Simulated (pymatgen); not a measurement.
# Ti₅Ga₄ seen with X-rays and with neutrons

Ti₅Ga₄ in the hexagonal space group P6₃/mcm, with a = 7.861 Å and c = 5.452 Å. Both patterns were computed from this one structure by kinematic theory, for Cu Kα₁ radiation (1.5406 Å) and neutrons of 1.622 Å (nuclear scattering alone). The axis Q = 4π sin θ/λ doesn’t depend on the wavelength, so lines of the same planes stand at the same place.

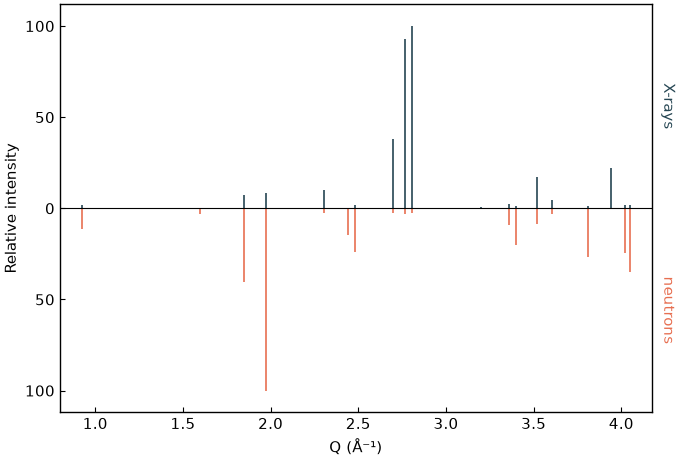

In the range that both cover, (112) (d = 2.240 Å) is the strongest line with X-rays and (111) (d = 3.188 Å) with neutrons. (111) goes from 8 % with X-rays to 100 % with neutrons. (112) goes from 100 % with X-rays to 3 % with neutrons. X-rays scatter from electrons, so Ga with 31 of them outweighs Ti with 22, and the atoms' scattering falls off towards high Q. Neutrons scatter from nuclei, without such a fall-off, and with scattering lengths that have nothing to do with the number of electrons: 7.3 fm for Ga and −3.4 fm for Ti. The negative sign of Ti means a phase opposite to that of the other nuclei. The X-ray pattern was computed with B factors of 0.8 to 0.9 Å², the neutron pattern with B factors of 0.7 to 0.9 Å². Both patterns are scaled to their strongest line in the range shown; lines under about 1 % are missing.

Wall times of the underlying runs (pymatgen, Ti5Ga4), all on 1 thread of Arm Neoverse V2, shared host:

| run | wall time |
| --- | --- |
| X-ray powder pattern | 1.4 s |
| neutron powder pattern | 1.3 s |
